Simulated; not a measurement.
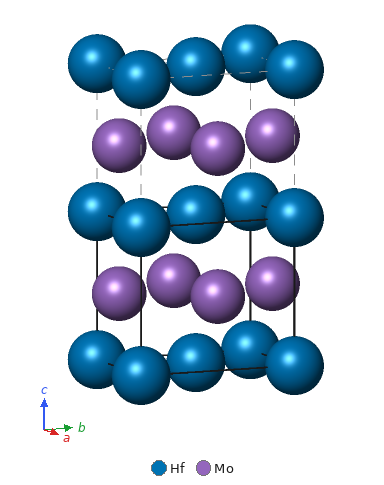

Spheres-only representation of a periodic structure, projected slightly off an axis. Solid lines give the conventional unit cell, repeated here 1×1×2 times.

Its composition is HfMo. The lattice is base-centred orthorhombic and the space group Cmmm (No. 65). In the cell are 2 Hf, 2 Mo, which makes 2 formula units. The neighbours of Hf are four Mo and four Hf in a distorted cubic arrangement. The Mo atoms are each bonded to four Hf and four Mo in a distorted cubic arrangement. Not all metal-metal contacts are counted.

The structure comes from a structure listed in the Materials Project. Earlier steps of the study may have refined or changed the cell and positions. It was set up as input for a calculation with the program.

Time and hardware: the r2SCAN single point behind this (2 atoms in its input) was stopped at its time limit after 52 s of wall time on one thread (processor not recorded). The program was a development build.
